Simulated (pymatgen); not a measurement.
# X-ray and neutron powder patterns of NOF

NOF in the orthorhombic space group P2₁2₁2₁; a = 4.013 Å, b = 4.282 Å and c = 10.008 Å (computed by DFT). Both patterns were computed from this one structure by kinematic theory, for Cu Kα radiation (1.5418 Å) and neutrons of 1 Å (nuclear scattering alone). The axis Q = 4π sin θ/λ doesn’t depend on the wavelength, so lines of the same planes stand at the same place.

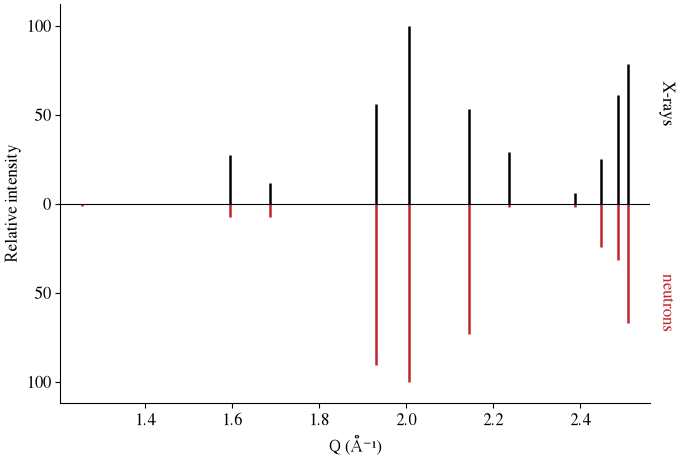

(102), at d = 3.130 Å, is the strongest line with both in the range shown. (012) goes from 56 % with X-rays to 91 % with neutrons. (112) goes from 61 % with X-rays to 32 % with neutrons. X-rays scatter from electrons, so F with 9 of them outweighs N with 7, and the atoms' scattering falls off towards high Q. Neutrons scatter from nuclei, without such a fall-off, and with scattering lengths that have nothing to do with the number of electrons: 5.7 fm for F, 5.8 fm for O and 9.4 fm for N. The X-ray pattern was computed with B factors of 1.4 to 1.9 Å², the neutron pattern with B factors of 1.6 to 2.1 Å². Both patterns are scaled to their strongest line in the range shown; lines under about 1 % are missing. Whether NOF takes this structure at room conditions isn't tested here.

Measured cost of the runs behind these results (pymatgen, NOF), all on 1 thread of Arm Neoverse V1, shared host:

| run | wall time |
| --- | --- |
| X-ray powder pattern | 1.5 s |
| neutron powder pattern | 1.5 s |
